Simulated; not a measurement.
# BaTiO₃: single-point calculation (part 1 of 2)

The run: single-point calculation of BaTiO₃ (5 atoms in the cell). Method and program: DFT PBE+U, scalar-relativistic, plane waves, PAW, Ueff = 4 eV on Ti d, spin-polarised.

The structure derives from an entry of the Crystallography Open Database. It belongs to a series of runs on one base structure; here: volume fm: 1.3 V/V0. Figures and captions count atoms from 1; the log counts them from 0 in places.

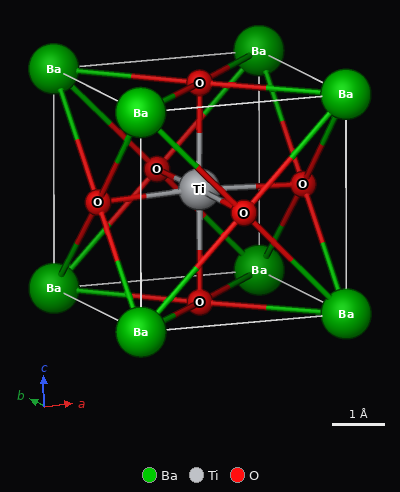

*The structure as given in the input (ball-and-stick view of the cell of the calculation, seen slightly off an axis). An atom can appear more than once, as a periodic image.*

The input
```yaml
crystal:
  lattice:
    - [4.3482183854, 0.0, 0.0]
    - [0.0, 3.0963361789, 3.1058858666]
    - [0.0, -3.0963361789, 3.1058858666]
  atoms:
    - { symbol: Ba, position: [0.0, 0.0, 0.0] }
    - { symbol: Ti, position: [0.5, 0.5079, 0.5079], spin: 2.5 }
    - { symbol: O, position: [0.0, 0.4921, 0.4921] }
    - { symbol: O, position: [0.5, 0.50251, 0.99371] }
    - { symbol: O, position: [0.5, 0.99371, 0.50251] }
basis:
  ecutwfc: 420
kpoints:
  mp_grid: { grid: [8, 8, 8] }
hamiltonian:
  xc: pbe
  hubbard: { sites: [{ species: Ti, l: d, u_eff: 4.0 }] }
scf:
  occupations: { method: gaussian, width: 0.02 }
output:
  forces: true
  stress: true
  eigenvalues: true
  populations: true
  write_density: true
  write_potential: true
  elf: true
  volumetric_format: npy
magnetization:
  spin_polarized: true
```

Machine: 1 thread of Intel Xeon (Granite Rapids), 32 GiB of memory available, shared host.

Launch command:
```bash
dft run input.yaml --threads 1 --pin off --max-ram 2560MiB --backend cpu --events-out ev --progress --plain --runs-dir out
```

What the program printed
```
Warning: where an SCF of this run starts from atoms to list the orders of its open shells, Ti (site 1, from 0) starts with 2.00 μB on its 3d shell, in the place of the 2.50 μB that the deck gives it: its open shells can hold no more by Hund's first rule. To start from spheres of the given moment, type scf.initial_density.shell_occupations: []
Ba: projections on atomic orbitals take those of the free atom [Kr 4d10] 5s2 5p6 6s2, of charge +0.00 (hamiltonian.pseudopotentials.projection_atoms); the dataset's partial waves leave at most 9.7e-6 of an orbital's norm unspanned inside its sphere
Ti: projections on atomic orbitals take those of the free atom [Ne] 3s2 3p6 3d2 4s2, of charge +0.00 (hamiltonian.pseudopotentials.projection_atoms); the dataset's partial waves leave at most 4.1e-7 of an orbital's norm unspanned inside its sphere
O: projections on atomic orbitals take those of the free atom [He] 2s2 2p4, of charge +0.00 (hamiltonian.pseudopotentials.projection_atoms); the dataset's partial waves leave at most 1.9e-8 of an orbital's norm unspanned inside its sphere
Engine: dft, x86_64-unknown-linux-gnu
Pseudopotentials: kind: paw
Pseudopotential: Ba, paw, valence charge 10, recommended cutoff 420 eV (normal), Ba.paw
Pseudopotential: Ti, paw, valence charge 12, recommended cutoff 420 eV (normal), Ti.paw
Pseudopotential: O, paw, valence charge 6, recommended cutoff 420 eV (normal), O.paw
Functional definition: PBE
  parameter kappa = 0.804
  parameter beta = 0.06672455060314922
  exchange = pbe_x(kappa = kappa, mu = beta*pi^2/3)
  correlation = pbe_c(beta = beta)
Crystal: 5 atoms, lattice volume = 83.632 Å³
Basis set: ecut = 420 eV, 1639 PW (Γ), exchange–correlation on 60×60×60 points (8 copies of the dense FFT grid, shifted against one another)
Bands: 27, of which v1, the nominal top of the filled ones, is band 20 counted from 1 (19 counted from 0)
Symmetry: 4 space group operations
Space group: Amm2 (ITA 38), of the structure as read, at distance tolerance 4.4e-5 Å
Magnetic group: BNS 38.187 (UNI 285), of the structure as read, at distance tolerance 4.4e-5 Å
k-points: 105 of 512 (time reversal used)
Non-local potential: Ba, projectors of the file, l = 0: 3, l = 1: 2, l = 2: 2, l = 3: 2
Non-local potential: Ti, projectors of the file, l = 0: 3, l = 1: 2, l = 2: 3, l = 3: 1
Non-local potential: O, projectors of the file, l = 0: 2, l = 1: 2, l = 2: 1
PAW form: soft (Blöchl's): semilocal exchange-correlation on the pseudo side does not see the compensation charge
PAW one-centre angular grid: Ba, 194 points (default); XC on 64 Gauss nodes
PAW one-centre angular grid: Ti, 590 points (default); XC on 64 Gauss nodes
PAW one-centre angular grid: O, 110 points (default); XC on 64 Gauss nodes
Initial density: superposition of atomic densities (chi_scale 0.1, normalization cell, long waves kept (reshape's long-wave potential 0.00 eV rms))
Starting moments: Σ|m| = 2.5 μB on 1 of 5 sites
Initial wavefunctions: pseudopotential atomic-orbital guess
Functional: x = pbe(κ = 0.804, μ = 0.2195149727645171), c = pbe(β = 0.06672455060314922)
SCF iter   1: F=—  HF=-10153.803295 eV  |F-HF|=—  |Δ(HF+E_count)|=         —  Δρ=8.26e-2 (↑8.26e-2 ↓5.11e-2)  dr2=3.43e0  dr2_m=3.03e0  M=0.000 μB ∫|m|=1.164 μB  β_m=0.30  ethr=3.10e-3  ⟨swp⟩=8.9  Hψ=32597  notcnv=0
preconditioner: auto → Resta (q_TF=auto, 2.413 Å⁻¹)  ε∞=5.1  [insulator: Δε(μ)=0.913 eV  Ē_g=11.023 eV  σ=0.020 eV  W_gap=1.00  n_scr=18 (ndim 8)  ℏωp=22.2 eV  f_vac=0.000  D(μ)=0.00/eV (n_scr^D=0)  ε∞_Penn≈5.1]
spin=Collinear: Resta preconditioning applied to the charge; magnetization (m = ρ↑ − ρ↓) channel mixes plain (no charge-response kernel on spin).
SCF iter   2: F=—  HF=-10153.971322 eV  |F-HF|=—  |Δ(HF+E_count)|=   1.68e-1  Δρ=5.54e-2 (↑5.54e-2 ↓3.89e-2)  dr2=1.52e0  dr2_m=1.52e0  M=0.000 μB ∫|m|=1.117 μB  β_m=0.30  ethr=3.10e-3  ⟨swp⟩=3.1  Hψ=11064  notcnv=0  defer=432
SCF iter   3: F=—  HF=-10154.070751 eV  |F-HF|=—  |Δ(HF+E_count)|=   9.94e-2  Δρ=3.63e-2 (↑2.09e-2 ↓3.63e-2)  dr2=4.00e-1  dr2_m=5.82e-1  M=0.000 μB ∫|m|=1.381 μB  β_m=0.30  ethr=3.10e-3  ⟨swp⟩=3.5  Hψ=13848  notcnv=0  defer=505
SCF iter   4: F=—  HF=-10154.186739 eV  |F-HF|=—  |Δ(HF+E_count)|=   1.16e-1  Δρ=2.50e-2 (↑2.34e-2 ↓2.50e-2)  dr2=1.24e-1  dr2_m=4.26e-1  M=0.000 μB ∫|m|=1.055 μB  β_m=0.30  ethr=1.00e-3  ⟨swp⟩=2.2  Hψ=7219  notcnv=0  defer=478
SCF iter   5: F=—  HF=-10154.336048 eV  |F-HF|=—  |Δ(HF+E_count)|=   1.49e-1  Δρ=2.72e-2 (↑2.72e-2 ↓1.40e-2)  dr2=2.94e-1  dr2_m=3.07e-1  M=0.000 μB ∫|m|=0.829 μB  β_m=0.30  ethr=3.11e-4  ⟨swp⟩=3.0  Hψ=11217  notcnv=0  defer=478
SCF iter   6: F=—  HF=-10154.373843 eV  |F-HF|=—  |Δ(HF+E_count)|=   3.78e-2  Δρ=1.75e-2 (↑1.75e-2 ↓1.19e-2)  dr2=4.93e-2  dr2_m=1.63e-1  M=0.000 μB ∫|m|=0.780 μB  β_m=0.30  ethr=3.11e-4  ⟨swp⟩=2.7  Hψ=7986  notcnv=0  defer=478
SCF iter   7: F=—  HF=-10154.414381 eV  |F-HF|=—  |Δ(HF+E_count)|=   4.05e-2  Δρ=1.19e-2 (↑9.48e-3 ↓1.19e-2)  dr2=9.82e-3  dr2_m=8.70e-2  M=0.000 μB ∫|m|=0.742 μB  β_m=0.30  ethr=1.23e-4  ⟨swp⟩=3.2  Hψ=11065  notcnv=0  defer=475
SCF iter   8: F=—  HF=-10154.442145 eV  |F-HF|=—  |Δ(HF+E_count)|=   2.78e-2  Δρ=9.22e-3 (↑8.62e-3 ↓9.22e-3)  dr2=4.70e-4  dr2_m=6.10e-2  M=0.000 μB ∫|m|=0.650 μB  β_m=0.30  ethr=2.45e-5  ⟨swp⟩=2.3  Hψ=8136  notcnv=0  defer=464
Mixer restart at iter 8: flushing history
spin-set hold released at iteration 8 (site moments contracting): the magnetisation degrees of freedom join the quasi-Newton model from the next iteration; the mixer history was flushed
SCF iter   9: F=—  HF=-10154.462161 eV  |F-HF|=—  |Δ(HF+E_count)|=   2.00e-2  Δρ=7.83e-3 (↑7.83e-3 ↓7.26e-3)  dr2=5.63e-4  dr2_m=4.36e-2  M=0.000 μB ∫|m|=0.572 μB  β_m=0.50  ethr=1.18e-6  ⟨swp⟩=2.1  Hψ=9482  notcnv=0  defer=463
SCF iter  10: F=—  HF=-10154.512898 eV  |F-HF|=—  |Δ(HF+E_count)|=   5.07e-2  Δρ=6.46e-3 (↑6.94e-4 ↓6.46e-3)  dr2=4.51e-2  dr2_m=7.14e-3  M=0.000 μB ∫|m|=0.315 μB  β_m=0.50  ethr=1.18e-6  ⟨swp⟩=3.1  Hψ=12744  notcnv=0  defer=457
SCF iter  11: F=—  HF=-10154.517061 eV  |F-HF|=—  |Δ(HF+E_count)|=   4.16e-3  Δρ=2.22e-3 (↑2.22e-3 ↓1.99e-3)  dr2=7.51e-5  dr2_m=3.39e-3  M=0.000 μB ∫|m|=0.146 μB  β_m=0.75  ethr=1.18e-6  ⟨swp⟩=2.7  Hψ=12365  notcnv=0  defer=453
SCF iter  12: F=—  HF=-10154.520227 eV  |F-HF|=—  |Δ(HF+E_count)|=   3.17e-3  Δρ=7.68e-4 (↑7.68e-4 ↓7.37e-4)  dr2=5.01e-4  dr2_m=3.33e-4  M=0.000 μB ∫|m|=0.054 μB  β_m=0.77  ethr=1.88e-7  ⟨swp⟩=3.0  Hψ=12560  notcnv=0  defer=453
SCF iter  13: F=—  HF=-10154.520528 eV  |F-HF|=—  |Δ(HF+E_count)|=   3.01e-4  Δρ=2.69e-4 (↑2.69e-4 ↓6.77e-5)  dr2=5.82e-5  dr2_m=1.43e-5  M=0.000 μB ∫|m|=0.011 μB  β_m=0.74  ethr=1.88e-7  ⟨swp⟩=2.7  Hψ=11170  notcnv=0  defer=453
SCF iter  14: F=—  HF=-10154.520537 eV  |F-HF|=—  |Δ(HF+E_count)|=   8.62e-6  Δρ=5.68e-5 (↑3.76e-5 ↓5.68e-5)  dr2=4.47e-6  dr2_m=6.86e-7  M=0.000 μB ∫|m|=0.001 μB  β_m=0.81  ethr=1.46e-7  ⟨swp⟩=1.7  Hψ=6952  notcnv=0  defer=453
SCF iter  15: F=—  HF=-10154.520538 eV  |F-HF|=—  |Δ(HF+E_count)|=   1.04e-6  Δρ=3.87e-5 (↑3.11e-5 ↓3.87e-5)  dr2=3.14e-6  dr2_m=1.76e-7  M=0.000 μB ∫|m|=0.001 μB  β_m=0.75  ethr=1.12e-8  ⟨swp⟩=2.0  Hψ=9132  notcnv=0  defer=453
iter 16 did not close the SCF: its close was put off for a magnetic moment that had not settled (scf_convergence_deferred on its scf_iter line)
SCF iter  16: F=-10154.520537 eV  HF=-10154.520537 eV  |F-HF|=5.80e-9  |Δ(HF+E_count)|=   1.51e-7  Δρ=1.01e-5 (↑5.47e-6 ↓1.01e-5)  dr2=4.97e-8  dr2_m=3.92e-8  M=0.000 μB ∫|m|=0.000 μB  β_m=0.87  ethr=2.50e-10  ⟨swp⟩=14.7  Hψ=46619  notcnv=0
iter 17 did not close the SCF: its close was put off for a magnetic moment that had not settled (scf_convergence_deferred on its scf_iter line)
SCF iter  17: F=-10154.520537 eV  HF=-10154.520537 eV  |F-HF|=1.15e-8  |Δ(HF+E_count)|=   7.18e-8  Δρ=2.72e-6 (↑2.72e-6 ↓2.17e-6)  dr2=1.66e-8  dr2_m=1.72e-9  M=0.000 μB ∫|m|=0.000 μB  β_m=0.94  ethr=1.24e-10  ⟨swp⟩=5.3  Hψ=31744  notcnv=0
iter 18 did not close the SCF: its close was put off for a magnetic moment that had not settled (scf_convergence_deferred on its scf_iter line)
SCF iter  18: F=-10154.520537 eV  HF=-10154.520537 eV  |F-HF|=2.18e-9  |Δ(HF+E_count)|=   4.19e-9  Δρ=8.70e-7 (↑8.70e-7 ↓6.94e-7)  dr2=2.43e-9  dr2_m=4.37e-11  M=0.000 μB ∫|m|=0.000 μB  β_m=0.96  ethr=4.16e-11  ⟨swp⟩=5.0  Hψ=31206  notcnv=0
SCF iter  19: F=-10154.520537 eV  HF=-10154.520537 eV  |F-HF|=5.28e-11  |Δ(HF+E_count)|=  2.06e-10  Δρ=1.49e-7 (↑1.49e-7 ↓1.14e-7)  dr2=5.75e-11  dr2_m=2.63e-12  M=0.000 μB ∫|m|=0.000 μB  ethr=6.07e-12  ⟨swp⟩=4.8  Hψ=26784  notcnv=0
SCF 1 converged in 19 iterations: F = -10154.520537 eV  dr2 = 5.75e-11
  greatest PAW one-centre occupation: 0.999 electrons in one spin orbital (limit 2), on the Ti atom at site 1 (counted from 0), in its partial waves of l = 0
Symmetry: 1 space group operations
k-points: 260 of 512 (time reversal used)
Starting moments: Σ|m| = 2 μB on 1 of 5 sites
```
